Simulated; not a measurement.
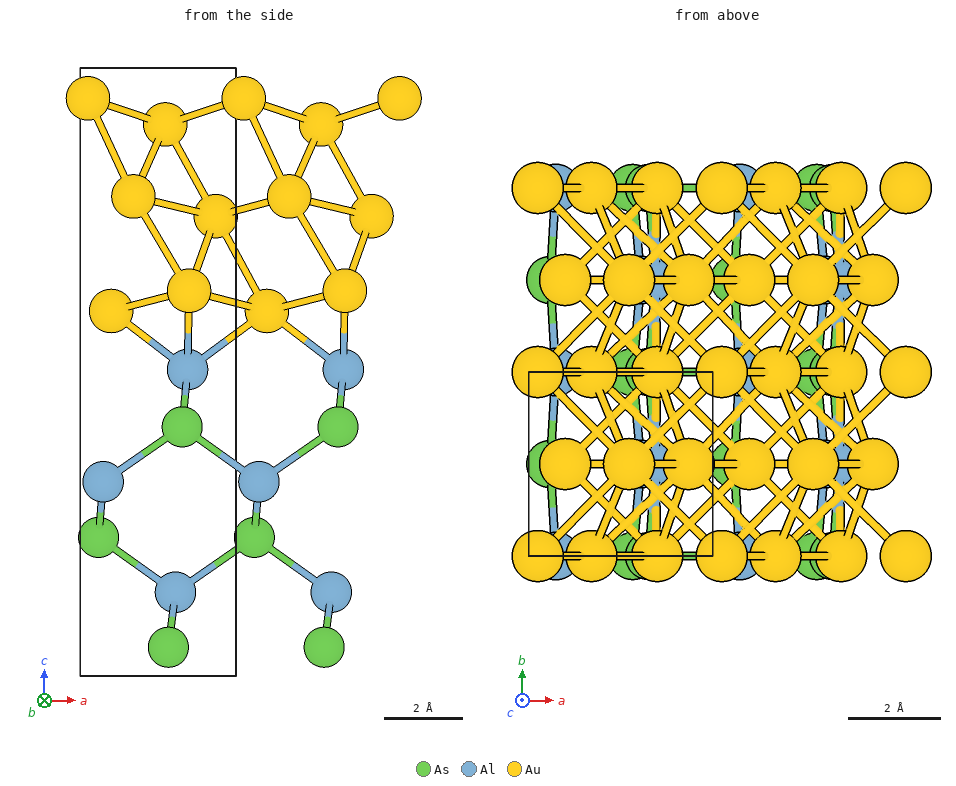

A ball-and-stick picture of a periodic stack of two materials, seen from the side and from above; the box is the simulation cell in a reduced setting, and 2×2 cells are drawn in the plane (a layer on the cell's face shows at both ends).

Question: Name the layers and the planes on which they meet.

Answer: AlAs (1 0 0) (F-43m, 6 atoms) and Au (1 0 0) (Fm-3m, 6 atoms).

Question: Give the in-plane cell and the period of the stack.

Answer: The in-plane vectors are 4.01 and 4.01 Å long, those of AlAs, to which Au is strained; the stack repeats after 15.7 Å.

The atoms and the stacking vector were relaxed with DFT r2SCAN, scalar-relativistic, plane waves, PAW, the in-plane cell held. The two parents, named as they started, are listed structures, not always the stable forms, and thin layers can change their stacking on relaxation.

Time and hardware: a run of the r2SCAN cell relaxation behind this (12 atoms in its input) needed 18 min of wall time on 8 threads of Arm Neoverse V2, with a peak memory of 2.5 GiB. The host was shared with other jobs. The program was a development build.
